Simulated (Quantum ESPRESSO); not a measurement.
**MnAs: non-collinear starts**

Aim: see whether a non-collinear arrangement of the moments of MnAs lies under the collinear ones.

Method: LDA; plane waves with GBRV 1.5 LDA potentials, no spin-orbit coupling, in Quantum ESPRESSO 7.5.

The database entry behind the starting cell differs from later determinations by our own check (0.1 to 0.3 % short, probably kX units), so it need not match the best structure at ambient conditions.

### Step 1. The starting structure

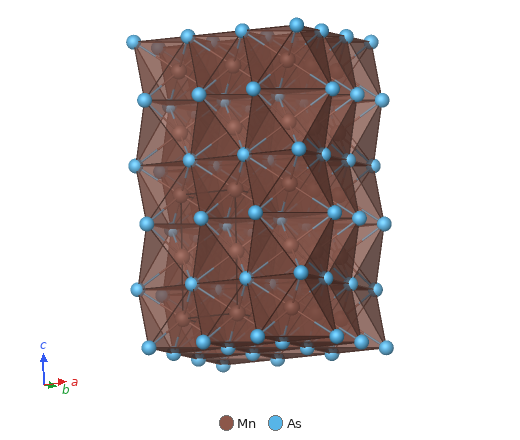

The cell as given, slightly off an axis (manganese brown, arsenic blue). 2×2×2 cells are drawn. Some periodic images of atoms are drawn too.

The cell comes from the Crystallography Open Database.

### Step 2. Start 1: collinear parallel

pw.in reads:

```
&CONTROL
  calculation = 'scf'
  prefix = 'pwscf'
  outdir = './tmp'
  pseudo_dir = './pseudo'
  disk_io = 'nowf'
/
&SYSTEM
  ibrav = 0
  celldm(1) = 8
  nat = 4
  ntyp = 2
  ecutwfc = 34
  ecutrho = 238
  nbnd = 56
  occupations = 'smearing'
  smearing = 'fd'
  degauss = 0.00734986
  noncolin = .true.
  starting_magnetization(1) = 0.2333
  angle1(1) = 0
  angle2(1) = 0
  starting_magnetization(2) = 0
/
&ELECTRONS
  conv_thr = 4d-08
  electron_maxstep = 150
  mixing_beta = 0.3
/
ATOMIC_SPECIES
Mn     54.9380 mn_lda_v1.5.uspp.F.UPF
As     74.9216 as_lda_v1.uspp.F.UPF
CELL_PARAMETERS alat
   0.8763604902952    0.0000000000000    0.0000000000000
  -0.4381802451476    0.7589504474591    0.0000000000000
   0.0000000000000    0.0000000000000    1.3443039219057
ATOMIC_POSITIONS crystal
Mn      0.0000000000    0.0000000000    0.0000000000
Mn      0.0000000000    0.0000000000    0.5000000000
As      0.3333333333    0.6666666667    0.2500000000
As      0.6666666667    0.3333333333    0.7500000000
K_POINTS automatic
5 5 3 0 0 0
```

Command:

```bash
$ OMP_NUM_THREADS=1 mpirun -n 4 pw.x -nk 4 -in pw.in > pw.out
```

The program printed:

```text
Program PWSCF v.7.5 starts

     Message from routine setup:
     using ibrav=0 with symmetry is DISCOURAGED, use correct ibrav instead

     K-points division:     npool     =       4
     Subspace diagonalization in iterative solution of the eigenvalue problem:

     bravais-lattice index     =            0
     lattice parameter (alat)  =       8.0000  a.u.
     unit-cell volume          =     457.7872 (a.u.)^3
     number of atoms/cell      =            4
     number of atomic types    =            2
     number of electrons       =        40.00
     number of Kohn-Sham states=           56
     kinetic-energy cutoff     =      34.0000  Ry
     charge density cutoff     =     238.0000  Ry
     scf convergence threshold =      4.0E-08
     mixing beta               =       0.3000
     number of iterations used =            8  plain     mixing
     Exchange-correlation= SLA  PZ   NOGX NOGC
                           (   1   1   0   0   0   0   0)
     Noncollinear calculation without spin-orbit

     celldm(1)=   8.000000  celldm(2)=   0.000000  celldm(3)=   0.000000
     celldm(4)=   0.000000  celldm(5)=   0.000000  celldm(6)=   0.000000

     crystal axes: (cart. coord. in units of alat)
               a(1) = (   0.876360   0.000000   0.000000 )
               a(2) = (  -0.438180   0.758950   0.000000 )
               a(3) = (   0.000000   0.000000   1.344304 )

     reciprocal axes: (cart. coord. in units 2 pi/alat)
               b(1) = (  1.141083  0.658805 -0.000000 )
               b(2) = (  0.000000  1.317609  0.000000 )
               b(3) = (  0.000000 -0.000000  0.743879 )

     PseudoPot. # 1 for Mn read from file:
     mn_lda_v1.5.uspp.F.UPF
     Pseudo is Ultrasoft + core correction, Zval = 15.0

     PseudoPot. # 2 for As read from file:
     as_lda_v1.uspp.F.UPF
     Pseudo is Ultrasoft + core correction, Zval =  5.0

     atomic species   valence    mass     pseudopotential
     Mn               15.00    54.93800     Mn( 1.00)
     As                5.00    74.92160     As( 1.00)

     24 Sym. Ops., with inversion, found (12 have fractional translation)

   Cartesian axes

     site n.     atom                  positions (alat units)
         1        Mn     tau(   1) = (   0.0000000   0.0000000   0.0000000  )
         2        Mn     tau(   2) = (   0.0000000   0.0000000   0.6721520  )
         3        As     tau(   3) = (  -0.0000000   0.5059670   0.3360760  )
         4        As     tau(   4) = (   0.4381802   0.2529835   1.0082279  )

     number of k points=    10  Fermi-Dirac smearing, width (Ry)=  0.0073
                       cart. coord. in units 2pi/alat
        k(    1) = (   0.0000000   0.0000000   0.0000000), wk =   0.0133333
        k(    2) = (   0.0000000   0.0000000   0.2479598), wk =   0.0266667
        k(    3) = (   0.0000000   0.2635218   0.0000000), wk =   0.0800000
        k(    4) = (   0.0000000   0.2635218   0.2479598), wk =   0.1600000
        k(    5) = (   0.0000000   0.5270436   0.0000000), wk =   0.0800000
        [... 5 further k-points ...]

     Dense  grid:    28445 G-vectors     FFT dimensions: (  36,  36,  54)

     Smooth grid:    12201 G-vectors     FFT dimensions: (  25,  25,  40)

     Check: negative core charge=   -0.000015
     Generating pointlists ...
     new r_m :   0.2506 (alat units)  2.0045 (a.u.) for type    1
     new r_m :   0.2506 (alat units)  2.0045 (a.u.) for type    2

     Initial potential from superposition of free atoms

     starting charge      38.9995, renormalised to      40.0000

 ==============================================================================
     atom number    1 relative position :    0.0000   0.0000   0.0000
     charge :    13.602240  (integrated on a sphere of radius 0.251)
     magnetization :          0.000000    0.000000    3.101642
     magnetization/charge:    0.000000    0.000000    0.228024
     polar coord.: r, theta, phi [deg] :     3.101642    0.000000  360.000000

 ==============================================================================

 ==============================================================================
     atom number    2 relative position :    0.0000   0.0000   0.6722
     charge :    13.602240  (integrated on a sphere of radius 0.251)
     magnetization :          0.000000    0.000000    3.101642
     magnetization/charge:    0.000000    0.000000    0.228024
     polar coord.: r, theta, phi [deg] :     3.101642    0.000000  360.000000

 ==============================================================================

 ==============================================================================
     atom number    3 relative position :   -0.0000   0.5060   0.3361
     charge :     3.012736  (integrated on a sphere of radius 0.251)
     magnetization :          0.000000    0.000000    0.052492
     magnetization/charge:    0.000000    0.000000    0.017423
     polar coord.: r, theta, phi [deg] :     0.052492    0.000000  360.000000

 ==============================================================================

 ==============================================================================
     atom number    4 relative position :    0.4382   0.2530   1.0082
     charge :     3.012736  (integrated on a sphere of radius 0.251)
     magnetization :          0.000000    0.000000    0.052492
     magnetization/charge:    0.000000    0.000000    0.017423
     polar coord.: r, theta, phi [deg] :     0.052492    0.000000  360.000000

 ==============================================================================
     Starting wfcs are   68 randomized atomic wfcs

     Self-consistent Calculation

     iteration #  1     ecut=    34.00 Ry     beta= 0.30
     Davidson diagonalization with overlap
     ethr =  1.00E-02,  avg # of iterations =  3.3

     total energy              =    -501.26611358 Ry
     estimated scf accuracy    <       2.56434829 Ry

     total magnetization       =    -0.00    -0.00     5.82 Bohr mag/cell
     absolute magnetization    =     6.05 Bohr mag/cell

     iteration #  2     ecut=    34.00 Ry     beta= 0.30
     Davidson diagonalization with overlap
     ethr =  6.41E-03,  avg # of iterations =  3.1

     total energy              =    -501.71466845 Ry
     estimated scf accuracy    <       2.07748756 Ry

     total magnetization       =    -0.00     0.00     4.69 Bohr mag/cell
     absolute magnetization    =     5.40 Bohr mag/cell

     [... further iterations left out ...]

     iteration # 11     ecut=    34.00 Ry     beta= 0.30
     Davidson diagonalization with overlap
     ethr =  1.02E-09,  avg # of iterations =  2.7

     total energy              =    -502.00367604 Ry
     estimated scf accuracy    <       0.00000005 Ry

     total magnetization       =     0.00    -0.00     6.04 Bohr mag/cell
     absolute magnetization    =     6.59 Bohr mag/cell

     iteration # 12     ecut=    34.00 Ry     beta= 0.30
     Davidson diagonalization with overlap
     ethr =  1.35E-10,  avg # of iterations =  4.8

 ==============================================================================
     atom number    1 relative position :    0.0000   0.0000   0.0000
     charge :    13.377072  (integrated on a sphere of radius 0.251)
     magnetization :          0.000000    0.000000    2.992203
     magnetization/charge:    0.000000    0.000000    0.223681
     polar coord.: r, theta, phi [deg] :     2.992203    0.000000  360.000000

 ==============================================================================

 ==============================================================================
     atom number    2 relative position :    0.0000   0.0000   0.6722
     charge :    13.377072  (integrated on a sphere of radius 0.251)
     magnetization :          0.000000   -0.000000    2.992203
     magnetization/charge:    0.000000   -0.000000    0.223681
     polar coord.: r, theta, phi [deg] :     2.992203    0.000000  360.000000

 ==============================================================================

 ==============================================================================
     atom number    3 relative position :   -0.0000   0.5060   0.3361
     charge :     2.998945  (integrated on a sphere of radius 0.251)
     magnetization :          0.000000   -0.000000   -0.094069
     magnetization/charge:    0.000000   -0.000000   -0.031367
     polar coord.: r, theta, phi [deg] :     0.094069  180.000000  360.000000

 ==============================================================================

 ==============================================================================
     atom number    4 relative position :    0.4382   0.2530   1.0082
     charge :     2.998945  (integrated on a sphere of radius 0.251)
     magnetization :          0.000000   -0.000000   -0.094069
     magnetization/charge:    0.000000   -0.000000   -0.031367
     polar coord.: r, theta, phi [deg] :     0.094069  180.000000  360.000000

 ==============================================================================

     End of self-consistent calculation

     [... lines left out ...]
     the Fermi energy is    10.7783 ev

!    total energy              =    -502.00367614 Ry
     estimated scf accuracy    <          2.5E-09 Ry
     smearing contrib. (-TS)   =      -0.00833678 Ry
     internal energy E=F+TS    =    -501.99533936 Ry

     The total energy is F=E-TS. E is the sum of the following terms:
     one-electron contribution =    -274.30866092 Ry
     hartree contribution      =     152.59306478 Ry
     xc contribution           =    -114.79438118 Ry
     ewald contribution        =    -265.48536204 Ry

     total magnetization       =     0.00     0.00     6.05 Bohr mag/cell
     absolute magnetization    =     6.59 Bohr mag/cell

     convergence has been achieved in  12 iterations

=------------------------------------------------------------------------------=
   JOB DONE.
=------------------------------------------------------------------------------=
```

Run time: 14 s. Hardware: 4 MPI ranks of Arm Neoverse V1, shared host; peak memory 0.41 GiB; 55 s of CPU time.

Spin moment in the atom's sphere by atom:

```tsv
atom	x (μB)	y (μB)	z (μB)	size
Mn1	0.00	0.00	2.99	2.99
Mn2	0.00	0.00	2.99	2.99
As3	0.00	0.00	-0.09	0.09
As4	0.00	0.00	-0.09	0.09
```

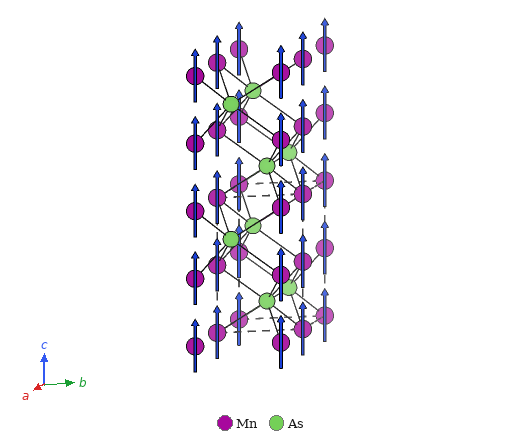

Spin moment in the atom's sphere as arrows, the longest 2.99 μB. Bonds to atoms that aren't drawn are left out. 2×1×2 cells are drawn. Some periodic images of atoms are drawn too.

Numbers from this step:

```
smearing term TS       : 0.1134 eV
magnetization          : 0, 0, 6.047 μB
absolute magnetization : 6.593 μB
final state            : ferromagnetic
```

### Step 3. Start 2: random 1

Edit pw.in of step 2 so:

```diff
@@ -11,3 +11,3 @@
   nat = 4
-  ntyp = 2
+  ntyp = 3
   ecutwfc = 34
@@ -20,5 +20,9 @@
   starting_magnetization(1) = 0.2333
-  angle1(1) = 0
-  angle2(1) = 0
-  starting_magnetization(2) = 0
+  angle1(1) = 43.607
+  angle2(1) = 175.009
+  starting_magnetization(2) = 0.2333
+  angle1(2) = 100.37
+  angle2(2) = 4.198
+  starting_magnetization(3) = 0
+  nosym = .true.
 /
@@ -30,3 +34,4 @@
 ATOMIC_SPECIES
-Mn     54.9380 mn_lda_v1.5.uspp.F.UPF
+Mn1    54.9380 mn_lda_v1.5.uspp.F.UPF
+Mn2    54.9380 mn_lda_v1.5.uspp.F.UPF
 As     74.9216 as_lda_v1.uspp.F.UPF
@@ -37,4 +42,4 @@
 ATOMIC_POSITIONS crystal
-Mn      0.0000000000    0.0000000000    0.0000000000
-Mn      0.0000000000    0.0000000000    0.5000000000
+Mn1     0.0000000000    0.0000000000    0.0000000000
+Mn2     0.0000000000    0.0000000000    0.5000000000
 As      0.3333333333    0.6666666667    0.2500000000
```

The program printed:

```text
     [... lines left out ...]
Program PWSCF v.7.5 starts
     [... lines left out ...]
     number of atoms/cell      =            4
     [... lines left out ...]
     number of electrons       =        40.00
     number of Kohn-Sham states=           56
     kinetic-energy cutoff     =      34.0000  Ry
     charge density cutoff     =     238.0000  Ry
     scf convergence threshold =      4.0E-08
     [... lines left out ...]
     Noncollinear calculation without spin-orbit
     [... lines left out ...]
     No symmetry found
     [... lines left out ...]
     number of k points=    75  Fermi-Dirac smearing, width (Ry)=  0.0073
     [... lines left out ...]
     iteration #103     ecut=    34.00 Ry     beta= 0.30
     [... lines left out ...]
     atom number    1 relative position :    0.0000   0.0000   0.0000
     [... lines left out ...]
     magnetization :         -2.466327   -0.016652    1.343217
     [... lines left out ...]
     atom number    2 relative position :    0.0000   0.0000   0.6722
     [... lines left out ...]
     magnetization :          2.471870    0.018967   -1.333011
     [... lines left out ...]
     atom number    3 relative position :   -0.0000   0.5060   0.3361
     [... lines left out ...]
     magnetization :         -0.000145   -0.000060   -0.000266
     [... lines left out ...]
     atom number    4 relative position :    0.4382   0.2530   1.0082
     [... lines left out ...]
     magnetization :         -0.000145   -0.000060   -0.000266
     [... lines left out ...]
     the Fermi energy is    10.7016 ev
!    total energy              =    -501.99944708 Ry
     estimated scf accuracy    <          3.7E-09 Ry
     smearing contrib. (-TS)   =      -0.00766716 Ry
     [... lines left out ...]
     total magnetization       =     0.01     0.00     0.01 Bohr mag/cell
     absolute magnetization    =     6.12 Bohr mag/cell
     convergence has been achieved in 103 iterations
```

Wall time 14 min (4 MPI ranks); peak memory 0.59 GiB; 57 min of CPU time.

Spin moment in the atom's sphere by atom:

```tsv
atom	x (μB)	y (μB)	z (μB)	size
Mn1	-2.47	-0.02	1.34	2.81
Mn2	2.47	0.02	-1.33	2.81
As3	0.00	0.00	0.00	0.00
As4	0.00	0.00	0.00	0.00
```

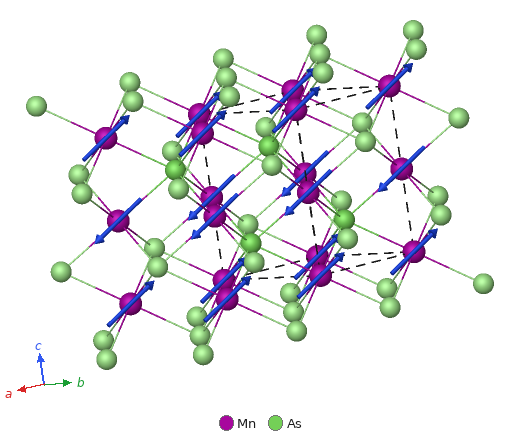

Spin moment in the atom's sphere as arrows, the longest 2.81 μB. 2×1×1 cells are drawn. Some periodic images of atoms are drawn too.

Numbers from this step:

- smearing term TS: 0.1043 eV
- magnetization: 0.005, 0.002, 0.01 μB
- absolute magnetization: 6.119 μB
- final state: antiferromagnetic

(Continued in part 2 of 2.)

[Logs and program files are shortened in this print: banners, set-up blocks, solver, clock and traceback lines can be left out without a mark of their own.]

[Logs are printed without paths, hosts, clocks, repeated set-up lines and the standing remarks that a program may print on its own settings, such as how far it seeks lower states.]

[Hosts, paths, dates, database ids (printed as entryN), source tags and the programs' standing remarks are cut or masked in the printed files.]

[Where a cell is said to come from a database of computed structures, the database is the Materials Project.]
